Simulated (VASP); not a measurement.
# GeS: electron bands, by element

GeS, orthorhombic, space group Pnma (No. 62), a = 10.519 Å, b = 3.601 Å and c = 4.398 Å. Calculated in VASP with the r²SCAN functional and spin–orbit coupling (2 × 6 × 5 k-points). The size of the dots shows how much of each state lies on each element, as shares of the weight projected on atoms.

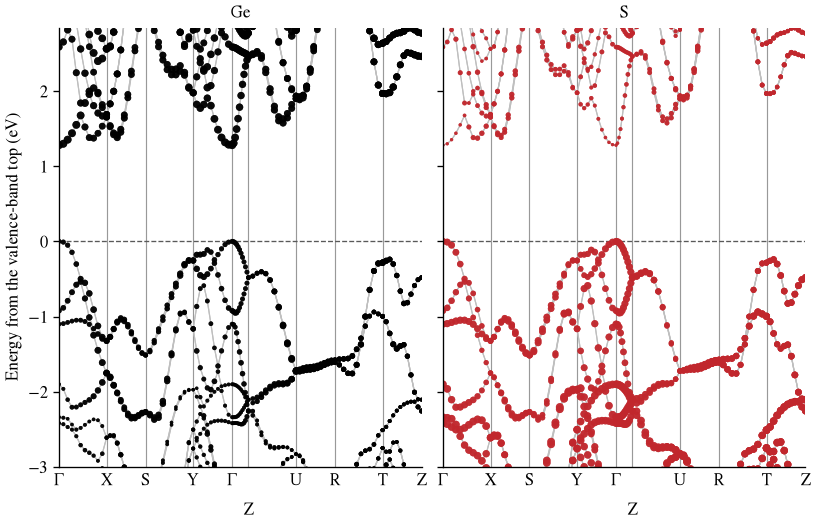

At the valence-band top, at Γ, 66 % of the weight lies on S and 34 % on Ge. At the conduction-band bottom, at Γ, 85 % of the weight lies on Ge and 15 % on S. Both band edges lie at Γ on this path. The smallest gap on the path, 1.28 eV, is a vertical one to within 0.01 eV.

Measured cost: 23 min on 4 MPI ranks of Intel Xeon 6975P-C (Granite Rapids), shared host (VASP, SCF and bands, r2SCAN+rVV10, spin-orbit, GeS, 8 atoms, k-mesh 2×6×5, cutoff 410 eV).
